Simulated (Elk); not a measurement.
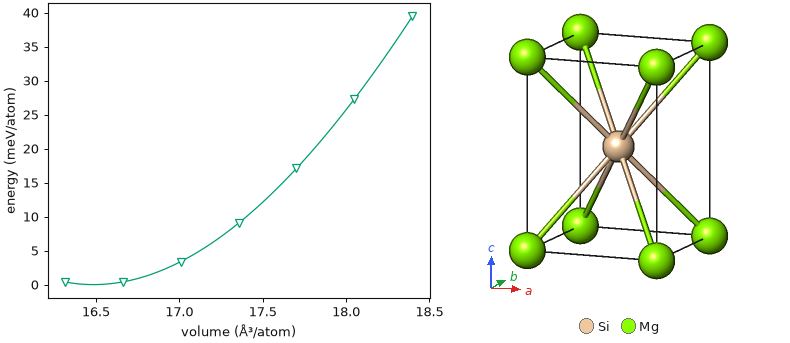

Plotted: energy against volume for MgSi, space group P4/mmm (No. 123). The conventional cell is drawn beside the plot.

Cell as given: a = 2.908 Å, b = 2.908 Å, c = 4.103 Å, α = 90.00°, β = 90.00°, γ = 90.00°; 2 atoms.

How it was computed, with Elk 11.2.3 (patched build): all-electron LAPW DFT, no spin polarisation; energies at scaled volumes of the given cell, shape and fractions fixed, counted from the fit's minimum, third-order Birch-Murnaghan fit. Level: LDA.

```json
{"setting": "k mesh", "value": "9×9×7"}
{"setting": "occupations", "value": "Fermi–Dirac"}
{"setting": "smearing width", "value": "0.05 eV"}
{"setting": "potentials", "value": "APW+lo converged"}
{"setting": "program settings", "value": "rgkmax 10"}
```

Give the fitted equation-of-state parameters.

Answer. A third-order Birch–Murnaghan fit gives V0 = 16.48 Å³/atom, B0 = 68.9 GPa and B′ = 4.2.

Keep in mind: shape and atomic fractions are frozen while scaling, which makes layered, chain and framework solids too stiff.

The LDA equation of state behind this (2 atoms in its input) took 9.4 min of wall time on 2 threads of Arm Neoverse V1. Launch command: `OMP_NUM_THREADS=2 elk`. The host was shared, so the time is rough.
